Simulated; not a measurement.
# CO (singlet): one geometry, many settings at distance O1–C2 = 0.890 Å

Aim: run CO (singlet) at one geometry under a spread of methods and options, and see what each costs and gives.

Computed with an electronic-structure code, Gaussian basis. Level: the settings change from run to run.

22 further runs of the same task are left out: 15 that didn't finish, 7 set aside as unsound or not needed.

## Step 1: The geometry

The geometry derives from a PBE0/def2-TZVP stationary point (not a proven minimum). One bond is set to the value named and the two fragments are kept rigid.

2 atoms, charge 0, spin multiplicity 1.

Atoms are counted from 1 here; the program's logs count them from 0.

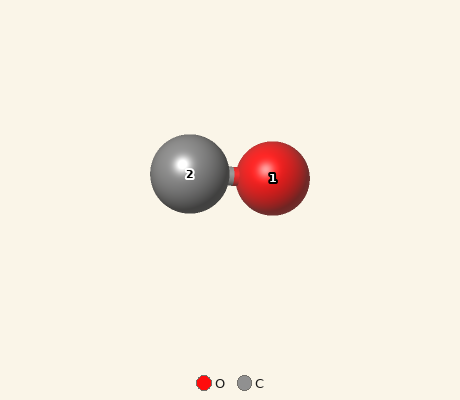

The geometry (oxygen red, carbon grey); atoms are numbered from 1 in the order of the file.

Geometry (Å):

```xyz
2
CO
O     0.00000    0.00000    0.00000
C     0.00000    0.00000    0.89000
```

## Step 2: CCSDT on RHF/6-31G

File in.yaml:

```yaml
crystal:
  periodic: [false, false, false]
  atoms:
    - {symbol: O, position_ang: [0.000000, 0.000000, 0.000000]}
    - {symbol: C, position_ang: [0.000000, 0.000000, 0.890000]}
basis:
  gaussian: {orbitals: 6-31G, fitting: {mean_field: def2-universal-jkfit}}
magnetization: {spin_polarized: false}
hamiltonian: {pseudopotentials: {relativity: none}}
correlation: {method: ccsdt, electrons: outside_noble_gas}
```

Launch:

```
dft run in.yaml --threads 1 --pin off --events-out ev --progress --plain --max-ram 2393MiB
```

The log of the run:

```text
Functional definition: HF
  name "HF"
  cite "Fock, Z. Phys. 61, 126 (1930) doi:10.1007/BF01340294"
  parent pbe
  exchange = exact_x
  correlation = 0
152 factors; integrals over basis functions are off by at most 2.8e-3 eV
mean field evaluation 1: about -3058.1565 eV, gradient 2.1e1 eV
mean field evaluation 2: about -3058.6780 eV, gradient 1.2e1 eV
mean field evaluation 4: about -3058.9037 eV, gradient 1.4e-1 eV
mean field evaluation 8: about -3058.6780 eV, gradient 1.2e1 eV
mean field -3058.90380360 eV, -112.4126413828 hartree, gradient 1.6e-6 eV, S^2 0.000000; 0 other end points of the search recorded, 0 dependent functions left out
2 core orbitals not correlated: weight in the atoms' cores, before any rotation towards them, 1.000 or more for the frozen orbitals, at most 0.000 for the correlated occupied ones
reference -3058.90380360 eV, -112.4126413828 hartree; 5, 5 occupied and 11, 11 virtual orbitals, 152 factors
second order -4.56242827 eV of doubles, -0.00000000 eV of singles
cycle   1  -4.53261817 eV  change    3.0e-2 eV  update   6.0e-2
cycle   2  -4.72899142 eV  change   -2.0e-1 eV  update   2.3e-2
cycle   3  -4.81988738 eV  change   -9.1e-2 eV  update   9.1e-3
cycle   4  -4.81473441 eV  change    5.2e-3 eV  update   1.5e-3
cycle   5  -4.81515545 eV  change   -4.2e-4 eV  update   4.6e-4
cycle   6  -4.81524121 eV  change   -8.6e-5 eV  update   9.2e-5
cycle   7  -4.81521761 eV  change    2.4e-5 eV  update   3.3e-5
cycle   8  -4.81520124 eV  change    1.6e-5 eV  update   8.8e-6
cycle   9  -4.81519992 eV  change    1.3e-6 eV  update   2.7e-6
cycle  10  -4.81519960 eV  change    3.1e-7 eV  update   7.3e-7
Total energy: -3063.71900320 eV, -112.5895967044 hartree
```

Run time: 0.24 s. Hardware: 1 thread of Arm Neoverse V2, shared host.

From the report: correlation -4.8152 eV; T1 0.009; largest double amplitude 0.06.

## Step 3: BCCD on UHF/def2-SVP

File in.yaml:

```yaml
crystal:
  periodic: [false, false, false]
  atoms:
    - {symbol: O, position_ang: [0.000000, 0.000000, 0.000000]}
    - {symbol: C, position_ang: [0.000000, 0.000000, 0.890000]}
basis:
  gaussian: {orbitals: def2-SVP}
magnetization: {spin_polarized: true, initial_magnetization: 0}
correlation: {method: bccd, electrons: valence}
accuracy: high
output: {forces: true}
```

The command is unchanged.

The log of the run, cut to the lines that bear on the results:

```text
Functional definition: HF
  name "HF"
  cite "Fock, Z. Phys. 61, 126 (1930) doi:10.1007/BF01340294"
  parent pbe
[...]
522 factors; integrals over basis functions are off by at most 3.2e-9 eV
[...]
mean field -3059.11261249 eV, -112.4203149680 hartree, gradient 1.9e-8 eV, S^2 0.000000; 0 other end points of the search recorded, 0 dependent functions left out
2 core orbitals not correlated: weight in the atoms' cores, before any rotation towards them, 1.000 or more for the frozen orbitals, at most 0.000 for the correlated occupied ones
reference -3059.11261249 eV, -112.4203149680 hartree; 5, 5 occupied and 21, 21 virtual orbitals, 522 factors
second order -6.78511095 eV of doubles, -0.00000000 eV of singles
cycle   1  -6.95371482 eV  change   -1.7e-1 eV  update   4.9e-2
[...]
cycle  17  -7.12184855 eV  change  -2.5e-11 eV  update  2.3e-10
[...]
Total energy: -3066.23446104 eV, -112.6820380750 hartree
Atom 0 at     0.000000     0.000000     0.000000 Å, force    -0.000000     0.000000   -77.115931 eV/Å
Atom 1 at     0.000000     0.000000     0.890000 Å, force     0.000000    -0.000000    77.115931 eV/Å
Dipole moment:    -0.000000     0.000000    -0.197901 e Å
```

Wall time 1.4 s (1 thread of Arm Neoverse V2, shared host).

From the report: ⟨S²⟩ of the determinant 0.000 (pure singlet: 0.00); correlation -7.1218 eV; largest double amplitude 0.06.

## Step 4: CCSDT(Q)/def2-SVP

Changes to in.yaml since step 3:

```diff
@@ -8,4 +8,4 @@
 magnetization: {spin_polarized: true, initial_magnetization: 0}
-correlation: {method: bccd, electrons: valence}
+hamiltonian: {xc: {name: PBE}, pseudopotentials: {relativity: none}}
+correlation: {method: ccsdt_q, electrons: all}
 accuracy: high
-output: {forces: true}
```

Launched as before.

The log of the run, cut to the lines that bear on the results:

```text
Functional definition: PBE
  name "PBE"
  cite "Perdew, Burke & Ernzerhof, Phys. Rev. Lett. 77, 3865 (1996) doi:10.1103/PhysRevLett.77.3865"
  parent pbe
[...]
522 factors; integrals over basis functions are off by at most 3.2e-9 eV
[...]
mean field -3070.46982460 eV, -112.8376848149 hartree, gradient 1.4e-8 eV, S^2 0.000000; 0 other end points of the search recorded, 0 dependent functions left out
reference -3058.87927910 eV, -112.4117401241 hartree; 7, 7 occupied and 21, 21 virtual orbitals, 522 factors
second order -7.15350730 eV of doubles, -0.20038144 eV of singles
cycle   1  -7.30880195 eV  change    4.0e-2 eV  update   5.9e-2
[...]
cycle  18  -7.68108550 eV  change  -4.5e-10 eV  update  4.3e-10
perturbative correction -0.01592903 eV, -0.0005853809 hartree
Total energy: -3066.57629363 eV, -112.6946001907 hartree
```

It took 13 s on 1 thread of Arm Neoverse V2, shared host; peak memory 0.36 GiB.

From the report: ⟨S²⟩ of the determinant 0.000 (pure singlet: 0.00); correlation -7.6970 eV; T1 0.007; largest double amplitude 0.06. The orbitals are Kohn-Sham ones, so correlation energy and T1 don't compare with those on Hartree-Fock orbitals.

## Step 5: CCSDT(Q)/B/6-31G

File in.yaml:

```yaml
crystal:
  periodic: [false, false, false]
  atoms:
    - {symbol: O, position_ang: [0.000000, 0.000000, 0.000000]}
    - {symbol: C, position_ang: [0.000000, 0.000000, 0.890000]}
basis:
  gaussian: {orbitals: 6-31G}
magnetization: {spin_polarized: true, initial_magnetization: 0}
hamiltonian: {xc: {name: PBE0}}
correlation: {method: ccsdt_q_b, electrons: all}
output: {forces: true}
```

Same command.

The log of the run, cut to the lines that bear on the results:

```text
Functional definition: PBE0
  name "PBE0"
  cite "Adamo & Barone, J. Chem. Phys. 110, 6158 (1999) doi:10.1063/1.478522"
  cite "Perdew, Burke & Ernzerhof, Phys. Rev. Lett. 77, 3865 (1996) doi:10.1103/PhysRevLett.77.3865"
  parent pbe
[...]
341 factors; integrals over basis functions are off by at most 5.6e-8 eV
[...]
mean field -3070.87289319 eV, -112.8524973122 hartree, gradient 8.7e-6 eV, S^2 0.000000; 0 other end points of the search recorded, 0 dependent functions left out
reference -3058.79533582 eV, -112.4086552656 hartree; 7, 7 occupied and 11, 11 virtual orbitals, 341 factors
second order -4.75413950 eV of doubles, -0.10163491 eV of singles
cycle   1  -4.68956587 eV  change    1.6e-1 eV  update   6.1e-2
[...]
cycle  10  -4.98283265 eV  change   -4.2e-8 eV  update   7.1e-7
perturbative correction -0.01253278 eV, -0.0004605713 hartree
[...]
Total energy: -3063.79070125 eV, -112.5922315592 hartree
Atom 0 at     0.000000     0.000000     0.000000 Å, force     0.000000     0.000000   -80.689829 eV/Å
Atom 1 at     0.000000     0.000000     0.890000 Å, force    -0.000000    -0.000000    80.689829 eV/Å
Dipole moment:    -0.000000    -0.000000    -0.146432 e Å
```

It took 27 s on 1 thread of Arm Neoverse V2, shared host; peak memory 0.57 GiB.

From the report: ⟨S²⟩ of the determinant 0.000 (pure singlet: 0.00); correlation -4.9954 eV; T1 0.005; largest double amplitude 0.06. The orbitals are Kohn-Sham ones, so correlation energy and T1 don't compare with those on Hartree-Fock orbitals.

## Step 6: The runs in one table

```
                              level         correlated  functions  energy (eV)    time
                 CCSDT on RHF/6-31G  outside noble gas         18   -3063.7190  0.24 s
               BCCD on UHF/def2-SVP            valence         28   -3066.2345   1.4 s
CCSDT(Q)/def2-SVP (on PBE orbitals)                all         28   -3066.5763    13 s
CCSDT(Q)/B/6-31G (on PBE0 orbitals)                all         18   -3063.7907    27 s
```

## Step 7: What came out

| quantity | value |
| --- | --- |
| runs | 4 |
| quickest | CCSDT on RHF/6-31G, 0.24 s |
| slowest | CCSDT(Q)/B/6-31G (on PBE0 orbitals), 27 s |

In words: Total energies in different bases, with other cores or another treatment of relativity can't be set against each other. CCSDT(Q)/B/6-31G (on PBE0 orbitals) took 111 times as long as CCSDT on RHF/6-31G; the jobs differ in more than the method.
